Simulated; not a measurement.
# Geometry relaxation of CH7N2OSc

System: CH7N2OSc.
Method: RKS PBE0-D4/def2-TZVP.

The geometry: GFN2-xTB start. Figures and captions count atoms from 1; the log counts them from 0 in places.

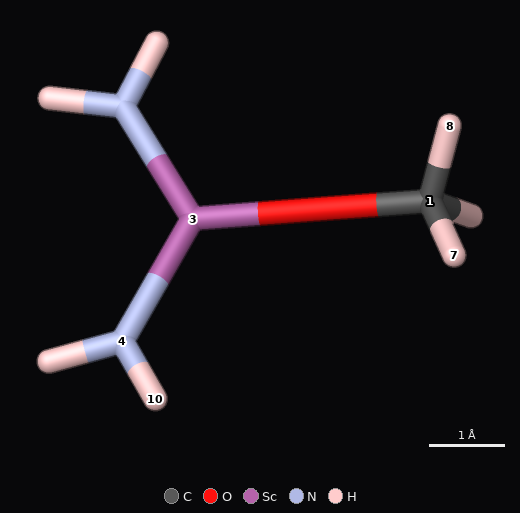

The starting structure (stick view, seen at a tilt; atoms are numbered from 1 in the order of the input). Sticks mark near contacts. Bond lengths as drawn: C–H 1.10 Å, C–O 1.39 Å, H–N 1.02 Å, N–Sc 2.01 Å and O–Sc 1.83 Å.

## Input
```yaml
crystal:
  periodic: [false, false, false]
  atoms:
    - {symbol: C, position_ang: [-2.338920, 0.373690, 0.673560]}
    - {symbol: O, position_ang: [-1.017610, 0.159730, 0.289590]}
    - {symbol: Sc, position_ang: [0.719520, -0.114980, -0.211180]}
    - {symbol: N, position_ang: [2.066170, 1.321040, 0.210690]}
    - {symbol: N, position_ang: [1.174470, -1.837090, -1.149520]}
    - {symbol: H, position_ang: [-2.959990, 0.634520, -0.196830]}
    - {symbol: H, position_ang: [-2.403310, 1.196900, 1.401900]}
    - {symbol: H, position_ang: [-2.760100, -0.530870, 1.138180]}
    - {symbol: H, position_ang: [3.064260, 1.365540, 0.009020]}
    - {symbol: H, position_ang: [1.866860, 2.196140, 0.698700]}
    - {symbol: H, position_ang: [2.070940, -2.175020, -1.499020]}
    - {symbol: H, position_ang: [0.517710, -2.589580, -1.365090]}
basis:
  gaussian: {orbitals: def2-TZVP}
hamiltonian: {xc: pbe0, dispersion: d4}
relax: {f_tol: 0.005, max_steps: 150}
```

Machine: 4 threads of AMD EPYC, 31 GiB of memory available, shared host.

Run as:
```bash
dft run in.yaml --threads 4 --pin off --events-out ev --progress --plain --max-ram 11315MiB
```

## What the program printed
```
Functional definition: PBE0
  name "PBE0"
  cite "Adamo & Barone, J. Chem. Phys. 110, 6158 (1999) doi:10.1063/1.478522"
  cite "Perdew, Burke & Ernzerhof, Phys. Rev. Lett. 77, 3865 (1996) doi:10.1103/PhysRevLett.77.3865"
  parent pbe
  parameter a = 0.25
  parameter kappa = 0.804
  parameter beta = 0.06672455060314922
  exchange = (1 - a)*pbe_x(kappa = kappa, mu = beta*pi^2/3) + a*exact_x
  correlation = pbe_c(beta = beta)
1502 factors; their error is unknown
mean field evaluation 1: about -26850.3298 eV, gradient 1.1e2 eV
mean field evaluation 2: about -26716.0246 eV, gradient 2.8e2 eV
mean field evaluation 4: about -26871.3941 eV, gradient 1.3e1 eV
mean field evaluation 8: about -26871.7495 eV, gradient 6.8e-2 eV
mean field evaluation 16: about -26871.8409 eV, gradient 4.8e-5 eV
mean field -26871.84094509 eV, -987.5219403439 hartree, gradient 4.8e-5 eV, S^2 0.000000; 0 other end points of the search recorded, 0 dependent functions left out
the calculation of the forces begins
reference -26871.84099411 eV, -987.5219421454 hartree; 28, 28 occupied and 183, 183 virtual orbitals, 1502 factors
relax step   1: F+E_penalty+E_count = -26872.00515269 eV  Δ(F+E_penalty+E_count) = +0.000e0 eV  max|allowed force component| = 1.019e0 eV/Å  Δτ_max = 0.0000 Å  (31 SCF iters, accepted)
these checks for a lower state are left out or cut short: starts, cluster_reference, orbital_swaps, neighbouring_geometries, increment
1502 factors; their error is unknown
mean field -26871.87122230 eV, -987.5230530111 hartree, gradient 7.4e-6 eV, S^2 0.000000; 0 other end points of the search recorded, 0 dependent functions left out
the calculation of the forces begins
reference -26871.87127154 eV, -987.5230548206 hartree; 28, 28 occupied and 183, 183 virtual orbitals, 1502 factors
relax step   2: F+E_penalty+E_count = -26872.03551411 eV  Δ(F+E_penalty+E_count) = -3.036e-2 eV  max|allowed force component| = 4.852e-1 eV/Å  Δτ_max = 0.0518 Å  (33 SCF iters, accepted)
these checks for a lower state are left out or cut short: starts, cluster_reference, orbital_swaps, neighbouring_geometries, increment
1502 factors; their error is unknown
mean field evaluation 32: about -26871.8757 eV, gradient 1.3e-5 eV
mean field -26871.87567010 eV, -987.5232164646 hartree, gradient 1.3e-5 eV, S^2 0.000000; 0 other end points of the search recorded, 0 dependent functions left out
the calculation of the forces begins
reference -26871.87571957 eV, -987.5232182826 hartree; 28, 28 occupied and 183, 183 virtual orbitals, 1502 factors
relax step   3: F+E_penalty+E_count = -26872.03962882 eV  Δ(F+E_penalty+E_count) = -4.115e-3 eV  max|allowed force component| = 2.319e-1 eV/Å  Δτ_max = 0.0734 Å  (33 SCF iters, accepted)
these checks for a lower state are left out or cut short: starts, cluster_reference, orbital_swaps, neighbouring_geometries, increment
1502 factors; their error is unknown
mean field -26871.88000437 eV, -987.5233757460 hartree, gradient 2.4e-5 eV, S^2 0.000000; 0 other end points of the search recorded, 0 dependent functions left out
the calculation of the forces begins
reference -26871.88005398 eV, -987.5233775694 hartree; 28, 28 occupied and 183, 183 virtual orbitals, 1502 factors
relax step   4: F+E_penalty+E_count = -26872.04417794 eV  Δ(F+E_penalty+E_count) = -4.549e-3 eV  max|allowed force component| = 4.458e-2 eV/Å  Δτ_max = 0.0664 Å  (33 SCF iters, accepted)
these checks for a lower state are left out or cut short: starts, cluster_reference, orbital_swaps, neighbouring_geometries, increment
1502 factors; their error is unknown
mean field -26871.88184476 eV, -987.5234433793 hartree, gradient 8.5e-6 eV, S^2 0.000000; 0 other end points of the search recorded, 0 dependent functions left out
the calculation of the forces begins
reference -26871.88189426 eV, -987.5234451981 hartree; 28, 28 occupied and 183, 183 virtual orbitals, 1502 factors
relax step   5: F+E_penalty+E_count = -26872.04587012 eV  Δ(F+E_penalty+E_count) = -1.692e-3 eV  max|allowed force component| = 4.916e-2 eV/Å  Δτ_max = 0.0430 Å  (34 SCF iters, accepted)
these checks for a lower state are left out or cut short: starts, cluster_reference, orbital_swaps, neighbouring_geometries, increment
1502 factors; their error is unknown
mean field -26871.88302358 eV, -987.5234867001 hartree, gradient 7.7e-6 eV, S^2 0.000000; 0 other end points of the search recorded, 0 dependent functions left out
the calculation of the forces begins
reference -26871.88307303 eV, -987.5234885172 hartree; 28, 28 occupied and 183, 183 virtual orbitals, 1502 factors
relax step   6: F+E_penalty+E_count = -26872.04707435 eV  Δ(F+E_penalty+E_count) = -1.204e-3 eV  max|allowed force component| = 1.192e-2 eV/Å  Δτ_max = 0.0314 Å  (32 SCF iters, accepted)
these checks for a lower state are left out or cut short: starts, cluster_reference, orbital_swaps, neighbouring_geometries, increment
1502 factors; their error is unknown
mean field -26871.88314202 eV, -987.5234910525 hartree, gradient 6.9e-6 eV, S^2 0.000000; 0 other end points of the search recorded, 0 dependent functions left out
the calculation of the forces begins
reference -26871.88319146 eV, -987.5234928694 hartree; 28, 28 occupied and 183, 183 virtual orbitals, 1502 factors
relax step   7: F+E_penalty+E_count = -26872.04717852 eV  Δ(F+E_penalty+E_count) = -1.042e-4 eV  max|allowed force component| = 2.169e-3 eV/Å  Δτ_max = 0.0091 Å  (34 SCF iters, accepted)
these checks for a lower state are left out or cut short: starts, cluster_reference, orbital_swaps, neighbouring_geometries, increment
1502 factors; their error is unknown
mean field evaluation 64: about -26871.8832 eV, gradient 1.3e-4 eV
mean field -26871.88316345 eV, -987.5234918401 hartree, gradient 6.9e-6 eV, S^2 0.000000; 0 other end points of the search recorded, 0 dependent functions left out
the calculation of the forces begins
reference -26871.88321289 eV, -987.5234936569 hartree; 28, 28 occupied and 183, 183 virtual orbitals, 1502 factors
relax step   8: F+E_penalty+E_count = -26872.04719595 eV  Δ(F+E_penalty+E_count) = -1.743e-5 eV  max|allowed force component| = 4.530e-3 eV/Å  Δτ_max = 0.0065 Å  (36 SCF iters, accepted)
```

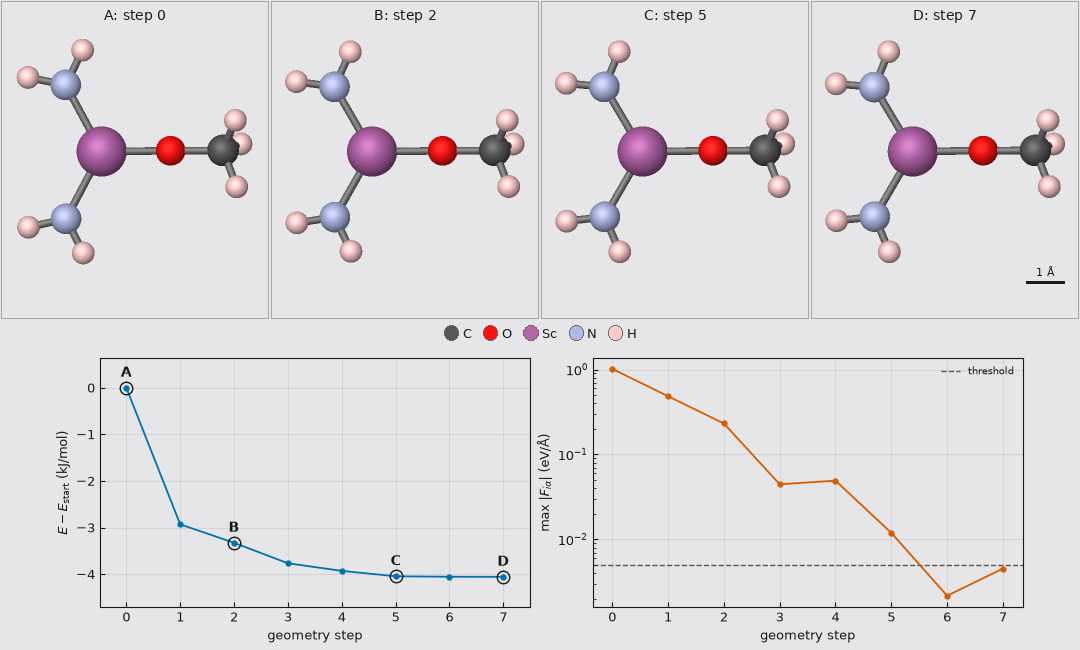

Frames of the relaxation (ball-and-stick view, seen on its broad side) above the curves, on which the letters mark them (the first geometry is step 0 here and step 1 in the log).

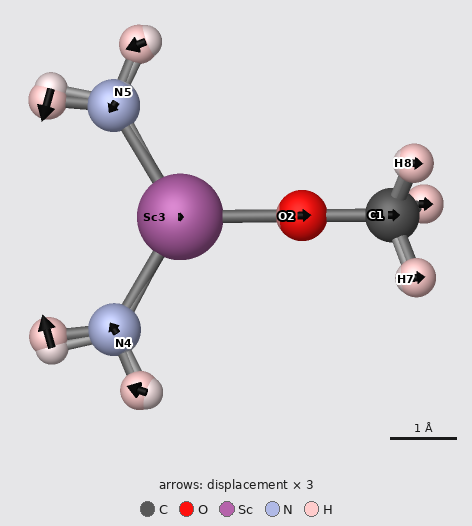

Start (faint) and end (solid) with the displacements as black arrows, magnified 3 times (ball-and-stick view, seen on its broad side). The two geometries are laid on each other by the best rigid fit. The energy falls by 4.06 kJ/mol in 7 geometry steps. The largest force component goes from 1 to 0.0045 eV/Å. The largest moves after the best rigid fit, 0.18 Å, are those of H9 and H11. Largest moves by element: H 0.18 Å, O 0.07 Å, N 0.07 Å, C 0.06 Å, Sc 0.03 Å. Distances before and after: O2–Sc3 1.829 → 1.870 Å, Sc3–N4 2.013 → 1.996 Å, N4–H10 1.022 → 1.012 Å, C1–O2 1.393 → 1.384 Å. Among the angles that change: N4–Sc3–N5 123.8° → 118.9°, Sc3–N4–H9 130.1° → 126.0°, H9–N4–H10 104.4° → 106.9°. (Atoms are counted from 1 in the order of the input.)

```
1502 factors; their error is unknown
mean field -26871.88316345 eV, -987.5234918401 hartree, gradient 6.9e-6 eV, S^2 0.000000; 1 other end points of the search recorded, 0 dependent functions left out
the calculation of the forces begins
reference -26871.88321289 eV, -987.5234936569 hartree; 28, 28 occupied and 183, 183 virtual orbitals, 1502 factors
Total energy: -26872.04724539 eV, -987.5295217403 hartree
Atom 0 at    -2.397336     0.382939     0.692254 Å, force    -0.002077     0.000168    -0.000299 eV/Å
Atom 1 at    -1.086247     0.169314     0.305246 Å, force     0.004530    -0.001129    -0.000164 eV/Å
Atom 2 at     0.691337    -0.111070    -0.202341 Å, force    -0.002445     0.000438     0.000249 eV/Å
Atom 3 at     2.085637     1.265167     0.180149 Å, force    -0.000343    -0.000747    -0.001171 eV/Å
Atom 4 at     1.224962    -1.793644    -1.134218 Å, force     0.000478    -0.000016    -0.000093 eV/Å
Atom 5 at    -3.026405     0.644335    -0.168186 Å, force    -0.000091     0.000190    -0.000903 eV/Å
Atom 6 at    -2.470615     1.202026     1.419161 Å, force     0.000305     0.000270     0.000620 eV/Å
Atom 7 at    -2.826156    -0.514833     1.155595 Å, force     0.000242    -0.000172     0.000370 eV/Å
Atom 8 at     3.068466     1.198848    -0.055663 Å, force    -0.000244     0.000301     0.000461 eV/Å
Atom 9 at     1.953209     2.156590     0.640510 Å, force     0.000480     0.000694     0.000698 eV/Å
Atom 10 at     2.159267    -2.032610    -1.443984 Å, force    -0.001214     0.000197     0.000343 eV/Å
Atom 11 at     0.623882    -2.567041    -1.388524 Å, force     0.000378    -0.000194    -0.000111 eV/Å
Dipole moment:     0.012401     0.000036    -0.002465 e Å
```

## Trajectory as extended XYZ (Å, eV, eV/Å), 8 frames, from step=1 to step=8
```
12
Properties=species:S:1:pos:R:3:forces:R:3 step=1 energy=-26872.00515
C    -2.3389    0.3737    0.6736    0.1662  -0.0103  -0.0106
O    -1.0176    0.1597    0.2896   -1.0193   0.1548   0.2814
Sc    0.7195   -0.1150   -0.2112    0.9663  -0.1496  -0.2853
N     2.0662    1.3210    0.2107    0.2052   0.3150   0.1183
N     1.1745   -1.8371   -1.1495    0.0368  -0.3743  -0.1648
H    -2.9600    0.6345   -0.1968    0.0578  -0.0359   0.1328
H    -2.4033    1.1969    1.4019   -0.0379  -0.1150  -0.1018
H    -2.7601   -0.5309    1.1382    0.0193   0.1332  -0.0635
H     3.0643    1.3655    0.0090   -0.2610  -0.1745  -0.0255
H     1.8669    2.1961    0.6987   -0.0791  -0.3328  -0.1577
H     2.0709   -2.1750   -1.4990   -0.1701   0.2439   0.1473
H     0.5177   -2.5896   -1.3651    0.1158   0.3454   0.1294
12
Properties=species:S:1:pos:R:3:forces:R:3 step=2 energy=-26872.03551
C    -2.3548    0.3759    0.6806    0.1651  -0.0221  -0.0397
O    -1.0366    0.1613    0.2989   -0.4852   0.0778   0.1312
Sc    0.7214   -0.1178   -0.2057    0.3594  -0.0639  -0.0847
N     2.0749    1.2984    0.2037    0.1313   0.1774   0.0355
N     1.1949   -1.8257   -1.1352    0.0335  -0.1847  -0.1388
H    -2.9755    0.6329   -0.1872   -0.0054  -0.0038   0.0307
H    -2.4256    1.1987    1.4039   -0.0222  -0.0241  -0.0174
H    -2.7793   -0.5234    1.1450   -0.0103   0.0304  -0.0074
H     3.0694    1.3147    0.0006   -0.1033  -0.0961  -0.0185
H     1.8759    2.1833    0.6617   -0.0454  -0.1372  -0.0468
H     2.0956   -2.1351   -1.4870   -0.0478   0.1139   0.0800
H     0.5397   -2.5631   -1.3793    0.0303   0.1323   0.0760
12
Properties=species:S:1:pos:R:3:forces:R:3 step=3 energy=-26872.03963
C    -2.3824    0.3807    0.6882    0.0755  -0.0161  -0.0302
O    -1.0713    0.1722    0.2963    0.0857  -0.0179  -0.0093
Sc    0.7068   -0.1045   -0.2262   -0.1404   0.0571  -0.0380
N     2.0833    1.2857    0.1597    0.0438   0.0379   0.1281
N     1.2138   -1.7851   -1.1724    0.0155  -0.2319   0.0619
H    -3.0128    0.6420   -0.1691   -0.0353   0.0143  -0.0392
H    -2.4555    1.1962    1.4165   -0.0054   0.0424   0.0384
H    -2.8055   -0.5189    1.1489   -0.0263  -0.0441   0.0263
H     3.0781    1.2484   -0.0270   -0.0264  -0.0016  -0.0330
H     1.9146    2.1407    0.6777    0.0126  -0.0229  -0.0608
H     2.1403   -2.0884   -1.4521   -0.0572   0.0676  -0.0145
H     0.5906   -2.5689   -1.3406    0.0581   0.1151  -0.0298
12
Properties=species:S:1:pos:R:3:forces:R:3 step=4 energy=-26872.04418
C    -2.3849    0.3802    0.6903    0.0082  -0.0010  -0.0084
O    -1.0798    0.1829    0.2757    0.0117   0.0084  -0.0296
Sc    0.6865   -0.0750   -0.2821   -0.0018  -0.0213   0.0446
N     2.0840    1.2763    0.1678   -0.0207  -0.0148   0.0015
N     1.2194   -1.7909   -1.1501   -0.0134   0.0281   0.0217
H    -3.0329    0.6396   -0.1562   -0.0123   0.0031  -0.0059
H    -2.4523    1.1943    1.4227    0.0000   0.0094   0.0115
H    -2.7951   -0.5243    1.1564   -0.0019  -0.0112   0.0070
H     3.0765    1.2223   -0.0227    0.0143  -0.0039  -0.0130
H     1.9275    2.1356    0.6780    0.0092   0.0395   0.0081
H     2.1485   -2.0729   -1.4352    0.0267   0.0037  -0.0130
H     0.6025   -2.5682   -1.3446   -0.0200  -0.0400  -0.0244
12
Properties=species:S:1:pos:R:3:forces:R:3 step=5 energy=-26872.04587
C    -2.3862    0.3809    0.6894    0.0232  -0.0068  -0.0039
O    -1.0775    0.1768    0.2883    0.0177   0.0029  -0.0200
Sc    0.6951   -0.0936   -0.2443   -0.0147  -0.0061   0.0238
N     2.0863    1.2743    0.1764   -0.0043   0.0374   0.0214
N     1.2201   -1.7952   -1.1456   -0.0168  -0.0492  -0.0047
H    -3.0252    0.6410   -0.1636   -0.0088   0.0036  -0.0090
H    -2.4567    1.1967    1.4196   -0.0025   0.0125   0.0099
H    -2.8038   -0.5209    1.1540   -0.0080  -0.0118   0.0062
H     3.0766    1.2315   -0.0312   -0.0104  -0.0105  -0.0064
H     1.9260    2.1473    0.6645    0.0126  -0.0179  -0.0173
H     2.1464   -2.0726   -1.4475   -0.0100   0.0213   0.0038
H     0.5989   -2.5662   -1.3600    0.0221   0.0246  -0.0039
12
Properties=species:S:1:pos:R:3:forces:R:3 step=6 energy=-26872.04707
C    -2.3922    0.3820    0.6905    0.0065   0.0005  -0.0029
O    -1.0823    0.1734    0.2958   -0.0110   0.0006   0.0040
Sc    0.6939   -0.1059   -0.2154   -0.0119   0.0036   0.0082
N     2.0848    1.2701    0.1806    0.0036   0.0009   0.0004
N     1.2210   -1.7962   -1.1366    0.0023  -0.0026  -0.0008
H    -3.0268    0.6427   -0.1660    0.0009   0.0001  -0.0004
H    -2.4640    1.1997    1.4193    0.0007  -0.0015  -0.0009
H    -2.8153   -0.5181    1.1547    0.0011   0.0005   0.0001
H     3.0700    1.2098   -0.0463   -0.0002   0.0004  -0.0004
H     1.9443    2.1564    0.6487    0.0028  -0.0028  -0.0037
H     2.1531   -2.0458   -1.4443    0.0005  -0.0014  -0.0016
H     0.6135   -2.5680   -1.3809    0.0048   0.0017  -0.0019
12
Properties=species:S:1:pos:R:3:forces:R:3 step=7 energy=-26872.04718
C    -2.3953    0.3825    0.6917    0.0004  -0.0004   0.0006
O    -1.0846    0.1707    0.3020   -0.0022   0.0003   0.0007
Sc    0.6923   -0.1092   -0.2070   -0.0007  -0.0004   0.0012
N     2.0852    1.2673    0.1802    0.0002  -0.0004   0.0002
N     1.2234   -1.7947   -1.1353    0.0005  -0.0002   0.0003
H    -3.0263    0.6436   -0.1674    0.0001  -0.0001   0.0004
H    -2.4680    1.2010    1.4194    0.0000   0.0001  -0.0008
H    -2.8219   -0.5161    1.1556   -0.0001   0.0005  -0.0009
H     3.0693    1.2026   -0.0504    0.0003  -0.0004  -0.0012
H     1.9494    2.1576    0.6419    0.0004  -0.0008  -0.0003
H     2.1570   -2.0386   -1.4431    0.0003   0.0011  -0.0004
H     0.6195   -2.5667   -1.3874    0.0008   0.0007   0.0002
12
Properties=species:S:1:pos:R:3:forces:R:3 step=8 energy=-26872.04720
C    -2.3973    0.3829    0.6923   -0.0021   0.0002  -0.0003
O    -1.0862    0.1693    0.3052    0.0045  -0.0011  -0.0002
Sc    0.6913   -0.1111   -0.2023   -0.0024   0.0004   0.0002
N     2.0856    1.2652    0.1801   -0.0003  -0.0007  -0.0012
N     1.2250   -1.7936   -1.1342    0.0005   0.0000  -0.0001
H    -3.0264    0.6443   -0.1682   -0.0001   0.0002  -0.0009
H    -2.4706    1.2020    1.4192    0.0003   0.0003   0.0006
H    -2.8262   -0.5148    1.1556    0.0002  -0.0002   0.0004
H     3.0685    1.1988   -0.0557   -0.0002   0.0003   0.0005
H     1.9532    2.1566    0.6405    0.0005   0.0007   0.0007
H     2.1593   -2.0326   -1.4440   -0.0012   0.0002   0.0003
H     0.6239   -2.5670   -1.3885    0.0004  -0.0002  -0.0001
```

## Key numbers

| quantity | value |
| --- | --- |
| outcome | converged |
| total energy | −26872.0472 eV |
| mean-field energy | −26871.8832 eV |
| dispersion energy | −0.1640 eV |
| SCF solution under orbital rotations | stable |
| largest force (length of the vector) at the end | 0.005 eV/Å |
| dipole moment | 0.06 D |
| wall time | 34 s (CPU time 2.1 min) |
| peak memory | 0.62 GiB |
